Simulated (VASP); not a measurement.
# Density of states of LiH

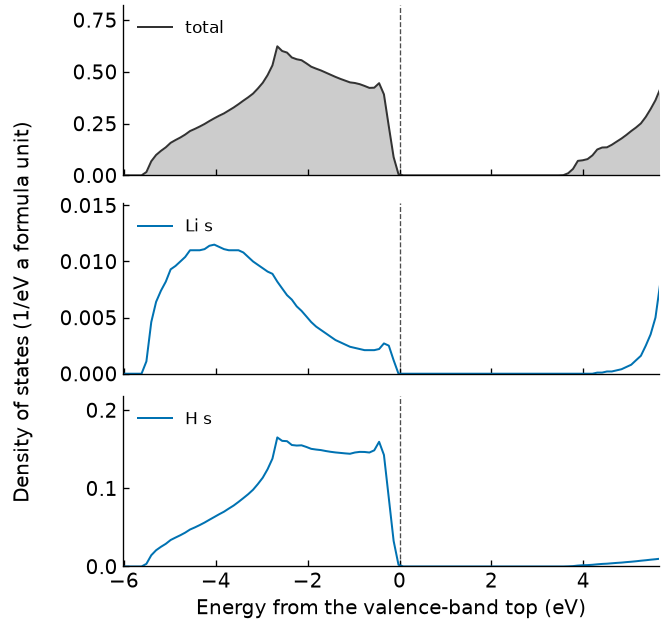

LiH, cubic, space group Fm3̄m (No. 225), a = 3.981 Å. Calculated in VASP with the r²SCAN+rVV10 functional (14 × 14 × 14 k-points). The cell was relaxed with r²SCAN+rVV10. Zero is the top of the valence band.

On the mesh of the run the filled and the empty states are 3.53 eV apart. From about −5.5 eV up to zero the filled states follow one another without a break and hold 2 electrons a formula unit. The run's other 2 electrons a formula unit lie deeper. r²SCAN as a rule gives too small a gap, so the measured one is probably larger. The curves by orbital count only what lies inside spheres round the atoms.

Cost of the run (VASP, SCF and DOS, r2SCAN+rVV10, LiH, 2 atoms, k-mesh 14×14×14, cutoff 650 eV): 81 s of wall time on 2 MPI ranks of AMD EPYC 7R43 (Zen 3), shared host.
